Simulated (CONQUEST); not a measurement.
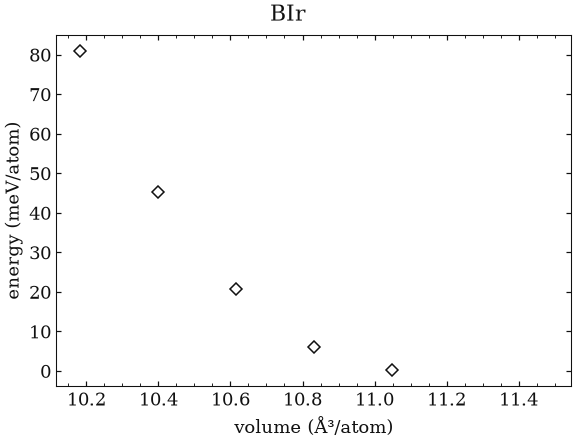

The figure shows the energy against volume for BIr, space group P-6m2 (No. 187).

Cell as given: a = 2.703 Å, b = 3.042 Å, c = 5.269 Å, α = 90.00°, β = 90.00°, γ = 90.00°; 4 atoms.

Calculation (CONQUEST 1.3): DFT in numerical atomic orbitals with pseudopotentials, no spin polarisation; energies at scaled volumes of the given cell, shape and fractions fixed, counted from the fit's minimum, third-order Birch-Murnaghan fit. Level: PBE.

```tsv
setting	value
k mesh	10×9×5
occupations	Fermi–Dirac
smearing width	0.05 eV
potentials	PseudoDojo NC PBE
program settings	basis DZP, grid points 32,32,60
```

The points at volume 11.26 Å³/atom and 11.48 Å³/atom are left out of the plot. What values does the calculation give there?

```tsv
volume (Å³/atom)	energy (meV/atom)
11.26	2.42
11.48	11.85
```

Keep in mind: shape and atomic fractions are frozen while scaling, which makes layered, chain and framework solids too stiff.

Cost: the PBE equation of state behind this needed 18 min (wall time) on one thread of Intel Xeon Platinum 8488C (Sapphire Rapids). The host was shared with other jobs.
